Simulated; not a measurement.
# Geometry relaxation, with input and output: Mg₁₂RuO₁₂ (part 1 of 5)

The run: geometry relaxation of Mg₁₂RuO₁₂ (slab, 25 atoms in the cell). Method and program: DFT PBE+D3(BJ), scalar-relativistic, plane waves, PAW, spin-polarised.

The structure derives from an entry of the Crystallography Open Database. The input holds or restrains some coordinates. Forces given for the steps count only the free coordinates. Figures and captions count atoms from 1; the log counts them from 0 in places.

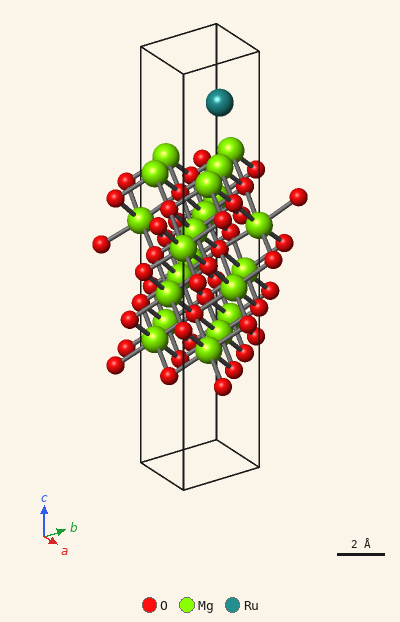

**Figure 1.** The structure as given in the input (ball-and-stick view of the cell of the calculation, with the vacuum cut short, seen slightly off an axis; bonded neighbours outside the cell are drawn too). An atom can appear more than once, as a periodic image.

Input:
```yaml
crystal:
  lattice:
    - [5.1537557488, 0.0, 0.0]
    - [-2.5768778744, 4.4632834033, 0.0]
    - [0.0, 0.0, 27.5032631566]
  atoms:
    - { symbol: O, position: [0.3333333333, 0.3333333333, 0.3090542366] }
    - { symbol: O, position: [0.6666666667, 0.0, 0.3090542366] }
    - { symbol: O, position: [0.0, 0.6666666667, 0.3090542366] }
    - { symbol: Mg, position: [0.0, 0.3333333333, 0.3532217913] }
    - { symbol: Mg, position: [0.3333333333, 0.0, 0.3532217913] }
    - { symbol: Mg, position: [0.6666666667, 0.6666666667, 0.3532217913] }
    - { symbol: O, position: [0.6666666667, 0.3333333333, 0.397389346] }
    - { symbol: O, position: [0.0, 0.0, 0.397389346] }
    - { symbol: O, position: [0.3333333333, 0.6666666667, 0.397389346] }
    - { symbol: Mg, position: [0.3333333333, 0.3333333333, 0.4415569007] }
    - { symbol: Mg, position: [0.6666666667, 0.0, 0.4415569007] }
    - { symbol: Mg, position: [0.0, 0.6666666667, 0.4415569007] }
    - { symbol: O, position: [0.0, 0.3333333333, 0.4892118388] }
    - { symbol: O, position: [0.3333333333, 0.0, 0.4892118388] }
    - { symbol: O, position: [0.6666666667, 0.6666666667, 0.4892118388] }
    - { symbol: Mg, position: [0.6666666667, 0.3333333333, 0.5301519715] }
    - { symbol: Mg, position: [0.0, 0.0, 0.5301519715] }
    - { symbol: Mg, position: [0.3333333333, 0.6666666667, 0.5301519715] }
    - { symbol: O, position: [0.3333333333, 0.3333333333, 0.5780682574] }
    - { symbol: O, position: [0.6666666667, 0.0, 0.5780682574] }
    - { symbol: O, position: [0.0, 0.6666666667, 0.5780682574] }
    - { symbol: Mg, position: [0.0, 0.3333333333, 0.6207239882] }
    - { symbol: Mg, position: [0.3333333333, 0.0, 0.6207239882] }
    - { symbol: Mg, position: [0.6666666667, 0.6666666667, 0.6207239882] }
    - { symbol: Ru, position: [0.6666666667, 0.6666666667, 0.7254388354], spin: 4.0 }
basis:
  ecutwfc: 420
kpoints:
  mp_grid: { grid: [6, 6, 1] }
hamiltonian:
  xc: pbe
  dispersion: d3bj
scf:
  occupations: { method: gaussian, width: 0.05 }
output:
  forces: true
  eigenvalues: true
  populations: true
magnetization:
  spin_polarized: true
relax:
  adjacent_minimum: "off"
  f_tol: 0.03
  max_steps: 70
  constraints: [{ sites: [0, 1, 2, 3, 4, 5, 6, 7, 8, 9, 10, 11] }]
efield:
  axis: 3
  dipole_correction: true
```

Command:
```bash
dft run input.yaml --threads 4 --pin off --max-ram 10240MiB --backend cpu --events-out ev --progress --plain --runs-dir out
```

Output:
```
Engine: dft, x86_64-unknown-linux-gnu
Pseudopotentials: kind: paw
Pseudopotential: O, paw, valence charge 6, recommended cutoff 420 eV (normal), O.paw
Pseudopotential: Mg, paw, valence charge 10, recommended cutoff 420 eV (normal), Mg.paw
Pseudopotential: Ru, paw, valence charge 16, recommended cutoff 420 eV (normal), Ru.paw
Functional definition: PBE
  parameter kappa = 0.804
  parameter beta = 0.06672455060314922
  exchange = pbe_x(kappa = kappa, mu = beta*pi^2/3)
  correlation = pbe_c(beta = beta)
Crystal: 25 atoms, lattice volume = 632.649 Å³
Basis set: ecut = 420 eV, 12385 PW (Γ), exchange–correlation on 72×72×384 points (8 copies of the dense FFT grid, shifted against one another)
Bands: 131, of which v1, the nominal top of the filled ones, is band 104 counted from 1 (103 counted from 0)
Symmetry: 6 space group operations
k-points: 7 of 36 (time reversal used)
Non-local potential: O, projectors of the file, l = 0: 2, l = 1: 2, l = 2: 1
Non-local potential: Mg, projectors of the file, l = 0: 3, l = 1: 2, l = 2: 1
Non-local potential: Ru, projectors of the file, l = 0: 3, l = 1: 2, l = 2: 2, l = 3: 1
PAW form: soft (Blöchl's): semilocal exchange-correlation on the pseudo side does not see the compensation charge
PAW one-centre angular grid: O, 110 points (default); XC on 64 Gauss nodes
PAW one-centre angular grid: Mg, 110 points (default); XC on 64 Gauss nodes
PAW one-centre angular grid: Ru, 590 points (default); XC on 64 Gauss nodes
Initial density: superposition of atomic densities (neutral atoms: chi_scale 0, normalization atom)
Starting moments: Σ|m| = 4 μB on 1 of 25 sites
Initial wavefunctions: pseudopotential atomic-orbital guess
Functional: x = pbe(κ = 0.804, μ = 0.2195149727645171), c = pbe(β = 0.06672455060314922)
```

Run time: the PBE+D3(BJ) relaxation behind this (25 atoms in its input) took 7.2 min (wall time) on 4 threads of AMD EPYC 7R43 (Zen 3), with a peak memory of 2.3 GiB. The host was shared, and the program was a development build.
